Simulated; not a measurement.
## TlBr (Pm-3m): refractive index against wavelength

The refractive index of TlBr (Pm-3m) below the direct gap (1.73 eV on the mesh) is read from one computed spectrum, n = √(Re ε).

Cell: a, b, c = 3.980, 3.980, 3.980 Å (primitive vectors), 2 atoms.

Method: PBEsol, independent particles, k-mesh 6×6×6 with interpolation inside its cells, Gaussian parameter 0.1 eV.

Launch of the response step: `dft run input.yaml --threads 4 --pin off --max-ram 8192MiB --backend cpu --events-out ev --progress --plain --runs-dir out`. The run took 4 s, on 4 threads of Intel(R) Xeon(R) Processor @ 2.70GHz, on a shared host.

| wavelength (nm) | photon energy E (eV) | n |
| --- | --- | --- |
| 3000 | 0.413 | 2.6300 |
| 2000 | 0.620 | 2.6426 |
| 1550 | 0.800 | 2.6582 |
| 1310 | 0.946 | 2.6747 |
| 1064 | 1.165 | ? |

In the single-oscillator model n² − 1 = E₀E_d/(E₀² − E²), so 1/(n² − 1) = E₀/E_d − E²/(E₀E_d) is linear in E².

Working, on the rows shown:

| x = E² (eV²) | y = 1/(n² − 1) |
| --- | --- |
| 0.170801 | 0.169007 |
| 0.384302 | 0.167131 |
| 0.639837 | 0.164853 |
| 0.895757 | 0.162495 |

Means: x̄ = 0.52267, ȳ = 0.16587. Σ(x − x̄)(y − ȳ) = -0.002657, Σ(x − x̄)² = 0.2959. Slope = -0.002657 / 0.2959 = -0.008979; intercept = ȳ − slope · x̄ = 0.17056. Turned back into n, the line misses the rows shown by at most 0.00023.

Q: Fill in the last column of the withheld row.

A: At x = 1.3578 the line gives y = 0.15837, that is 2.7045. The run gave 2.7069, so the extrapolation is off by 0.0024, 3 % of the range in the table.

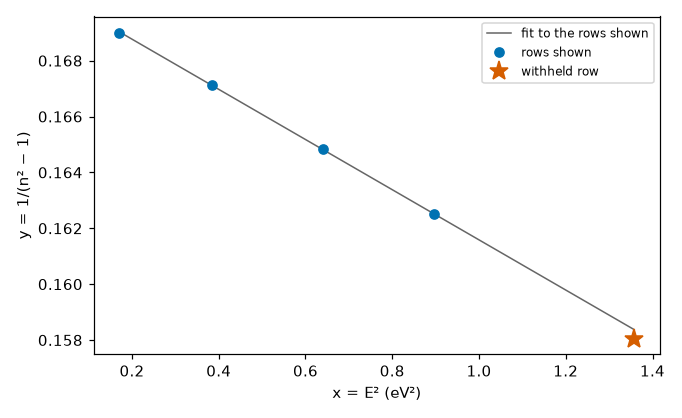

Refitted with all rows, the slope is -0.009235 and the intercept 0.17068. These give E₀ = √(intercept/−slope) = 4.30 eV and E_d = E₀/intercept = 25.2 eV; E₀ is 2.5 times the direct gap. The electronic limit at long wavelengths, without lattice vibrations, is n = √(1 + 1/intercept) = 2.619. Excitons are left out and so are local fields. Spin-orbit coupling is left out.
